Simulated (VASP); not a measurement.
# SnSe2: structure and properties in VASP, part 2 of 7

What structure and properties does r2SCAN + rVV10 give SnSe2, and how near are they to the measured ones? The start is a cell from a database of measured crystal structures.

VASP 6.6.1, plane waves and PAW; the level of theory is named at each step.

So far: Starting point; Relaxing cell and atoms (r2SCAN + rVV10).

## Step 2: Relaxing cell and atoms (r2SCAN + rVV10) (continued)

Level of this step: r2SCAN with rVV10; plane waves and PAW (Sn_d, Se) (VASP).

Step by step:

```
step  energy less that of the first step (eV)  largest force (eV/Å)  pressure (GPa)  volume (Å³)
   1                                   0.0000                0.5787            2.86        77.18
   2                                  -0.0038                0.3640           -2.71        82.42
   3                                  -0.0321                0.0681           -0.24        79.81
   4                                  -0.0321                0.0776           -0.17        79.76
   5                                  -0.0336                0.0381           -0.06        79.49
   6                                  -0.0338                0.0149            0.01        79.34
   7                                  -0.0338                0.0168            0.01        79.35
   8                                  -0.0338                0.0090           -0.03        79.35
   9                                  -0.0339                0.0042           -0.10        79.36
  10                                  -0.0339                0.0037           -0.08        79.34
  11                                  -0.0339                0.0034           -0.06        79.30
  12                                  -0.0339                0.0030           -0.04        79.20
  13                                  -0.0340                0.0020            0.01        79.01
```

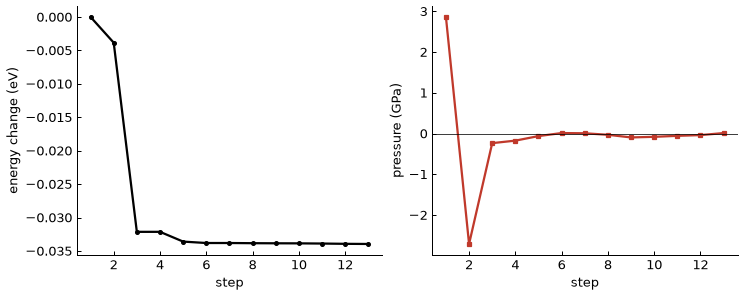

Energy and pressure along the relaxation.

```
conventional cell, symmetrised  before  after  change
                         a (Å)   3.811  3.829  +0.5 %
                         b (Å)   3.811  3.829  +0.5 %
                         c (Å)   6.136  6.221  +1.4 %
              volume (Å³/atom)   25.73  26.34  +2.4 %
```

The atoms that moved most (Å, as changes of fractional coordinates times the final cell):

```
atom     dx     dy      dz  length
 Se2  0.000  0.000   0.028   0.028
 Se3  0.000  0.000  -0.028   0.028
```

Final coordinates:

```xyz
3
Lattice="3.8293 0.0000 0.0000 -1.9147 3.3163 0.0000 0.0000 0.0000 6.2213" Properties=species:S:1:pos:R:3 pbc="T T T"
Sn    0.0000    0.0000    0.0000
Se    0.0000    2.2109    1.5773
Se    1.9147    1.1054    4.6440
```

Numbers from this step:

- electrons: 26
- bands: 19
- irreducible k-points: 28
- symmetry operations: 12
- free energy (TOTEN): -53.9704 eV
- Fermi energy: 3.866 eV
- pressure: 0.01120 GPa
- metallic: no
- valence top at k: 0.1429, 0, 0.25
- conduction bottom at k: 0, 0.4286, 0.25
- least direct gap at k: 0, 0.4286, 0.25
- SCF cycles over all ionic steps: 84
- gap on the k-mesh: 1.034 eV
- least direct gap on the k-mesh: 1.459 eV

It ends with a largest force of 0.002 eV/Å and a pressure of 0.01 GPa. The volume lies +2.4 % from that of the database's start.

## Step 3: Second relaxation

A relaxation keeps the plane waves of the cell it began with, so it is repeated from the new cell, on a basis made for it.

INCAR reads:

```
SYSTEM = SnSe2
PREC = Accurate
ENCUT = 400
EDIFF = 1E-06
NELM = 100
ISMEAR = 0
SIGMA = 0.05
LREAL = .FALSE.
ALGO = Normal
METAGGA = R2SCAN
LUSE_VDW = .TRUE.
IVDW_NL = 2
BPARAM = 11.95
CPARAM = 0.0093
LASPH = .TRUE.
NBANDS = 19
LORBIT = 11
LWAVE = .FALSE.
LCHARG = .FALSE.
KPAR = 2
IBRION = 2
NSW = 60
ISIF = 3
EDIFFG = -0.01
```

POSCAR reads:

```
SnSe2
1.0
    3.8293282261      0.0000000000      0.0000000000
   -1.9146641130      3.3162955232      0.0000000000
    0.0000000000      0.0000000000      6.2212929374
Sn Se
1 2
Direct
    0.0000000000      0.0000000000      0.0000000000
    0.3333333333      0.6666666667      0.2535250628
    0.6666666667      0.3333333333      0.7464749372
```

KPOINTS reads:

```
Automatic mesh
0
Gamma
7 7 4
0 0 0
```

Potentials, in the order of the species: Sn_d and Se (PBE family, release 64).

Command:

```sh
mpirun -np 2 vasp_std
```

Log:

```text
[banner, memory and clock lines left out]
running    2 mpi-ranks, on    1 nodes
 distrk:  each k-point on    1 cores,    2 groups
 distr:  one band on    1 cores,    1 groups

 POSCAR found type information on POSCAR SnSe
 POSCAR found :  2 types and       3 ions
 [... a notice as in an earlier step ...]

 [... a notice as in an earlier step ...]

 LDA part: xc-table for (None), standard interpolation
 POSCAR, INCAR and KPOINTS ok, starting setup
 FFT: planning ... GRIDC
 FFT: planning ... GRID_SOFT
 FFT: planning ... GRID
 WAVECAR not read
 entering main loop
       N       E                     dE             d eps       ncg     rms          rms(c)
Total rVV10 correction in eV:      0.6176621    29.3807389
Total rVV10 correction in eV:      0.6176621    29.3807389
DAV:   1     0.138448467203E+03    0.13845E+03   -0.10823E+04  1087   0.130E+03
DAV:   2    -0.381012122515E+02   -0.17655E+03   -0.17095E+03  1171   0.342E+02
DAV:   3    -0.577722315611E+02   -0.19671E+02   -0.19085E+02  1293   0.109E+02
DAV:   4    -0.584087186957E+02   -0.63649E+00   -0.63546E+00  1267   0.212E+01
DAV:   5    -0.584247383930E+02   -0.16020E-01   -0.16019E-01  1441   0.338E+00    0.579E+00
Total rVV10 correction in eV:      0.6278026    29.3807384
Total rVV10 correction in eV:      0.6278026    29.3807384
DAV:   6    -0.539583410377E+02    0.44664E+01   -0.15500E+00  1256   0.183E+01    0.400E+00
Total rVV10 correction in eV:      0.6402586    29.3807384
Total rVV10 correction in eV:      0.6402586    29.3807384
DAV:   7    -0.539649921955E+02   -0.66512E-02   -0.20246E-01  1183   0.258E+00    0.134E+00
Total rVV10 correction in eV:      0.6447199    29.3807384
Total rVV10 correction in eV:      0.6447199    29.3807384
DAV:   8    -0.539703546261E+02   -0.53624E-02   -0.11476E-02  1193   0.106E+00    0.299E-01
Total rVV10 correction in eV:      0.6463952    29.3807384
Total rVV10 correction in eV:      0.6463952    29.3807384
DAV:   9    -0.539712657617E+02   -0.91114E-03   -0.20136E-03  1212   0.321E-01    0.859E-02
Total rVV10 correction in eV:      0.6466820    29.3807384
Total rVV10 correction in eV:      0.6466820    29.3807384
DAV:  10    -0.539713181646E+02   -0.52403E-04   -0.21095E-04  1245   0.146E-01    0.418E-02
Total rVV10 correction in eV:      0.6469135    29.3807384
Total rVV10 correction in eV:      0.6469135    29.3807384
DAV:  11    -0.539713469827E+02   -0.28818E-04   -0.53596E-05  1139   0.579E-02    0.114E-02
Total rVV10 correction in eV:      0.6470322    29.3807384
Total rVV10 correction in eV:      0.6470322    29.3807384
DAV:  12    -0.539713492516E+02   -0.22689E-05   -0.65451E-06  1241   0.197E-02    0.382E-03
Total rVV10 correction in eV:      0.6470559    29.3807384
Total rVV10 correction in eV:      0.6470559    29.3807384
DAV:  13    -0.539713494648E+02   -0.21321E-06   -0.62922E-07   657   0.550E-03
Total rVV10 correction in eV:      0.6470606    29.3807384
Total rVV10 correction in eV:      0.6470606    29.3807384
Total rVV10 correction in eV:      0.6470619    29.3807384
Total rVV10 correction in eV:      0.6470619    29.3807384
   1 F= -.53971349E+02 E0= -.53971349E+02  d E =-.539713E+02
 curvature:   0.00 expect dE= 0.000E+00 dE for cont linesearch  0.000E+00
 trial: gam= 0.00000 g(F)=  0.566E-06 g(S)=  0.648E-05 ort = 0.000E+00 (trialstep = 0.100E+01)
 search vector abs. value=  0.704E-05
 reached required accuracy - stopping structural energy minimisation
```

It took 64 s on 2 MPI ranks of Intel Xeon 6975P-C (Granite Rapids), shared host; peak memory 0.62 GiB; 1.7 min of CPU time.

From OUTCAR (step 3):

```text
  LATTYP: Found a hexagonal cell.
 ALAT       =     3.8293282261
 C/A-ratio  =     1.6246434283

The static configuration has the point symmetry D_3d.

 Found     28 irreducible k-points:

   dimension x,y,z NGX =    28 NGY =   28 NGZ =   42
   dimension x,y,z NGXF=    56 NGYF=   56 NGZF=   84

   ENCUT  =  400.0 eV  29.40 Ry    5.42 a.u.   6.24  6.24 10.15*2*pi/ulx,y,z

   NELECT =      26.0000    total number of electrons

 E-fermi :   3.8663

 k-point     1 :       0.0000    0.0000    0.0000
  band No.  band energies     occupation
    ...
      9       3.0337      2.00000
     10       3.0337      2.00000
     11       3.3100      2.00000
     12       3.3100      2.00000
     13       3.5272      2.00000
     14       5.0070      0.00000
     15       7.1573      0.00000
     16       8.6634      0.00000
     17       8.6634      0.00000
     18      12.2800      0.00000
    ...

 k-point     2 :       0.1429   -0.0000    0.0000
  band No.  band energies     occupation
    ...
      9       1.3742      2.00000
     10       2.3689      2.00000
     11       2.3832      2.00000
     12       3.5551      2.00000
     13       3.5643      2.00000
     14       6.0710      0.00000
     15       7.7920      0.00000
     16       8.6331      0.00000
     17       9.0148      0.00000
     18      11.6361      0.00000
    ...

  Total        0.0138322      0.0138322      0.0044774      0.0000000      0.0000000      0.0000000
  in kB        0.2805076      0.2805076      0.0907997      0.0000000      0.0000000      0.0000000
  external PRESSURE =       0.2172716 kB  Pullay stress =       0.0000000 kB

  energy-cutoff  :      400.00
  volume of cell :       79.01
      direct lattice vectors                 reciprocal lattice vectors
     3.829328226  0.000000000  0.000000000     0.261142410  0.150770640  0.000000000
    -1.914664113  3.316295523  0.000000000     0.000000000  0.301541281  0.000000000
     0.000000000  0.000000000  6.221292937     0.000000000  0.000000000  0.160738292

 POSITION                                       TOTAL-FORCE (eV/Angst)
 -----------------------------------------------------------------------------------
      0.00000      0.00000      0.00000         0.000000      0.000000      0.000000
     -0.00000      2.21086      1.57725        -0.000000      0.000000     -0.002422
      1.91466      1.10543      4.64404        -0.000000     -0.000000      0.002422
 -----------------------------------------------------------------------------------
    total drift:                               -0.000000     -0.000000      0.000000

  FREE ENERGIE OF THE ION-ELECTRON SYSTEM (eV)
  ---------------------------------------------------
  free  energy   TOTEN  =       -53.9713494648 eV

  energy  without entropy=      -53.9713494648  energy(sigma->0) =      -53.97134946

 total charge
# of ion       s       p       d       tot
------------------------------------------
    1        1.019   1.047  10.103  12.168
    2        1.480   2.352   0.028   3.860
    3        1.480   2.352   0.028   3.860
--------------------------------------------------
tot          3.979   5.751  10.158  19.889

[... 3 parts as in an earlier step ...]

[... 7 further parts left out ...]
```

CONTCAR:

```
SnSe2
   1.00000000000000
     3.8293282260999999    0.0000000000000000    0.0000000000000000
    -1.9146641129999999    3.3162955232000000    0.0000000000000000
     0.0000000000000000    0.0000000000000000    6.2212929374000003
  Sn              Se
     1     2
Direct
     0.0000000000000000    0.0000000000000000    0.0000000000000000
     0.3333333332999970    0.6666666667000030    0.2535250628000014
     0.6666666667000030    0.3333333332999970    0.7464749371999986
```

Little changed from the start: no atom moved by 0.005 Å and no cell edge by 0.1 %.

This step gave:

```
free energy (TOTEN)             : -53.9713 eV
pressure                        : 0.02173 GPa
SCF cycles over all ionic steps : 13
```

It ends with a largest force of 0.002 eV/Å and a pressure of 0.02 GPa. The volume moved by under 0.01 %: the run met its threshold at the first step.

## Step 4: Single point with fields (r2SCAN + rVV10)

A single point on the relaxed cell gives a clean self-consistent state, with density, ELF and potential written out.

INCAR: that of step 3 with these lines changed.

```diff
@@ -18,7 +18,5 @@
 LWAVE = .FALSE.
-LCHARG = .FALSE.
-KPAR = 2
-IBRION = 2
-NSW = 60
-ISIF = 3
-EDIFFG = -0.01
+LCHARG = .TRUE.
+ISIF = 2
+LELF = .TRUE.
+LVHAR = .TRUE.
```

POSCAR is that of step 3.

KPOINTS is that of step 3.

Command:

```sh
mpirun -np 2 vasp_std
```

Log:

```text
[banner, memory and clock lines left out]
running    2 mpi-ranks, on    1 nodes
 distrk:  each k-point on    2 cores,    1 groups
 distr:  one band on    1 cores,    2 groups

 POSCAR found type information on POSCAR SnSe
 POSCAR found :  2 types and       3 ions
 [... a notice as in an earlier step ...]

 [... a notice as in an earlier step ...]

 LDA part: xc-table for (None), standard interpolation
|                                                                             |
|           W    W    AA    RRRRR   N    N  II  N    N   GGGG   !!!           |
|           W    W   A  A   R    R  NN   N  II  NN   N  G    G  !!!           |
|           W    W  A    A  R    R  N N  N  II  N N  N  G       !!!           |
|           W WW W  AAAAAA  RRRRR   N  N N  II  N  N N  G  GGG   !            |
|           WW  WW  A    A  R   R   N   NN  II  N   NN  G    G                |
|           W    W  A    A  R    R  N    N  II  N    N   GGGG   !!!           |
|                                                                             |
|     The number of bands has been changed from the values supplied in        |
|     The orbitals not found in the WAVECAR file will be initialized with     |
|     random numbers, which is usually adequate. For correlated               |
|     calculations, however, you should redo the groundstate calculation.     |
|     I found NBANDS = 19. Now, NBANDS = 20.                                  |
|                                                                             |

 POSCAR, INCAR and KPOINTS ok, starting setup
 FFT: planning ... GRIDC
 FFT: planning ... GRID_SOFT
 FFT: planning ... GRID
 WAVECAR not read
 entering main loop
       N       E                     dE             d eps       ncg     rms          rms(c)
Total rVV10 correction in eV:      0.6176621    29.3807388
DAV:   1     0.140415017739E+03    0.14042E+03   -0.10767E+04  1128   0.128E+03
DAV:   2    -0.383094582782E+02   -0.17872E+03   -0.17242E+03  1204   0.334E+02
DAV:   3    -0.578314226721E+02   -0.19522E+02   -0.19174E+02  1388   0.106E+02
DAV:   4    -0.584091301606E+02   -0.57771E+00   -0.57699E+00  1316   0.193E+01
DAV:   5    -0.584247496721E+02   -0.15620E-01   -0.15619E-01  1568   0.321E+00    0.579E+00
Total rVV10 correction in eV:      0.6278139    29.3807384
DAV:   6    -0.539581997894E+02    0.44665E+01   -0.15059E+00  1360   0.173E+01    0.400E+00
Total rVV10 correction in eV:      0.6402310    29.3807384
DAV:   7    -0.539649795562E+02   -0.67798E-02   -0.19550E-01  1340   0.246E+00    0.134E+00
Total rVV10 correction in eV:      0.6447184    29.3807384
DAV:   8    -0.539703650032E+02   -0.53854E-02   -0.11464E-02  1292   0.102E+00    0.296E-01
Total rVV10 correction in eV:      0.6464000    29.3807384
DAV:   9    -0.539712678910E+02   -0.90289E-03   -0.19365E-03  1304   0.306E-01    0.861E-02
Total rVV10 correction in eV:      0.6466864    29.3807384
DAV:  10    -0.539713191033E+02   -0.51212E-04   -0.20133E-04  1348   0.137E-01    0.411E-02
Total rVV10 correction in eV:      0.6469130    29.3807384
DAV:  11    -0.539713469492E+02   -0.27846E-04   -0.49616E-05  1276   0.529E-02    0.116E-02
Total rVV10 correction in eV:      0.6470339    29.3807384
DAV:  12    -0.539713492909E+02   -0.23417E-05   -0.63195E-06  1340   0.184E-02    0.375E-03
Total rVV10 correction in eV:      0.6470558    29.3807384
DAV:  13    -0.539713494586E+02   -0.16765E-06   -0.60672E-07   820   0.513E-03
Total rVV10 correction in eV:      0.6470608    29.3807384
Total rVV10 correction in eV:      0.6470620    29.3807384
   1 F= -.53971349E+02 E0= -.53971349E+02  d E =-.129832E-15
```

Elapsed: 48 s, on 2 MPI ranks; peak memory 0.46 GiB; 85 s of CPU time.

Parts of OUTCAR (step 4):

```text
The static configuration has the point symmetry D_3d.

 Found     28 irreducible k-points:

   k-points           NKPTS =     28   k-points in BZ     NKDIM =     28   number of bands    NBANDS=     20

   NELECT =      26.0000    total number of electrons

 E-fermi :   3.8508

 k-point     2 :       0.1429   -0.0000    0.0000
  band No.  band energies     occupation
    ...
      9       1.3742      2.00000
     10       2.3688      2.00000
     11       2.3832      2.00000
     12       3.5551      2.00000
     13       3.5643      2.00000
     14       6.0710      0.00000
     15       7.7920      0.00000
     16       8.6331      0.00000
     17       9.0148      0.00000
     18      11.6361      0.00000
    ...

  Total        0.0139948      0.0139948      0.0046236      0.0000000      0.0000000      0.0000000
  in kB        0.2838056      0.2838056      0.0937632      0.0000000      0.0000000      0.0000000
  external PRESSURE =       0.2204582 kB  Pullay stress =       0.0000000 kB

 POSITION                                       TOTAL-FORCE (eV/Angst)
 -----------------------------------------------------------------------------------
      0.00000      0.00000      0.00000         0.000000      0.000000      0.000000
     -0.00000      2.21086      1.57725         0.000000      0.000000     -0.002394
      1.91466      1.10543      4.64404        -0.000000      0.000000      0.002394
 -----------------------------------------------------------------------------------
    total drift:                               -0.000000     -0.000000      0.000000

  FREE ENERGIE OF THE ION-ELECTRON SYSTEM (eV)
  ---------------------------------------------------
  free  energy   TOTEN  =       -53.9713494586 eV

  energy  without entropy=      -53.9713494586  energy(sigma->0) =      -53.97134946

[... 14 parts as in an earlier step ...]
```

Numbers from this step:

```
SCF cycles   : 13
bands        : 20
Fermi energy : 3.851 eV
pressure     : 0.02205 GPa
```

Valence electrons inside each PAW sphere by angular momentum. Sphere charges, by row:

```
atom  s (e)  p (e)  d (e)  tot (e)
 Sn1  1.019  1.047   10.1    12.17
 Se2   1.48  2.352  0.028     3.86
 Se3   1.48  2.352  0.028     3.86
```

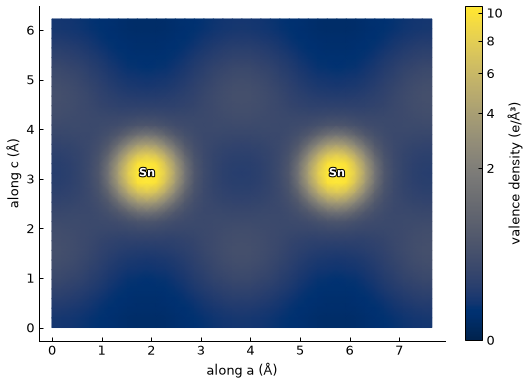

Valence density in the ac plane at fractional y = 0.000, with atoms of Sn within 0.2 Å of it. It is the smooth field of the valence electrons, not physical close to the nuclei. The map starts off the cell's origin, so that atoms lie inside it. The colour scale is stretched toward low values.

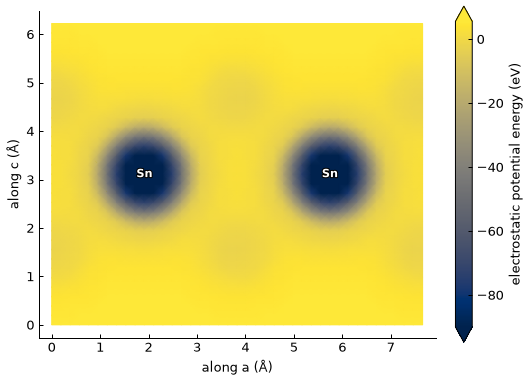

Electrostatic potential energy in the ac plane at fractional y = 0.000, with atoms of Sn within 0.2 Å of it. With pseudopotentials it is smooth inside the atoms' cores, unlike the true potential. The map starts off the cell's origin, so that atoms lie inside it.

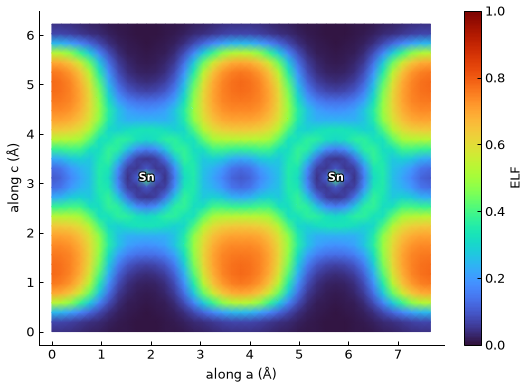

ELF in the ac plane at fractional y = 0.000, with atoms of Sn within 0.2 Å of it. It is the smooth field of the valence electrons, not physical close to the nuclei. The map starts off the cell's origin, so that atoms lie inside it.

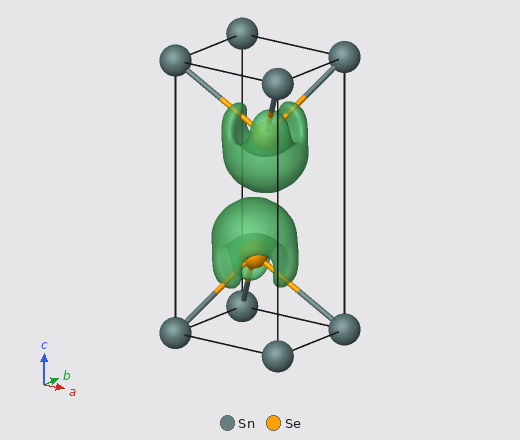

Surface of ELF = 0.84. Bonds to atoms that aren't drawn are left out.

In this run the pressure is 0.02 GPa, small enough to go on.

(Part 2 of 7 ends here.)

[Lines on the potential files, build, host, timing and source positions are cut from VASP's logs without a mark.]

[Logs are printed without paths, hosts, clocks, repeated set-up lines and the standing remarks that a program may print on its own settings, such as how far it seeks lower states.]

[Hosts, paths, dates, database ids (printed as entryN), source tags and the programs' standing remarks are cut or masked in the printed files.]

[A measured line is paired with the nearest computed mode of its activity, which favours agreement.]

[In band tables of VASP the shares of atoms and orbitals are scaled to a sum of 1 inside the atoms' spheres.]
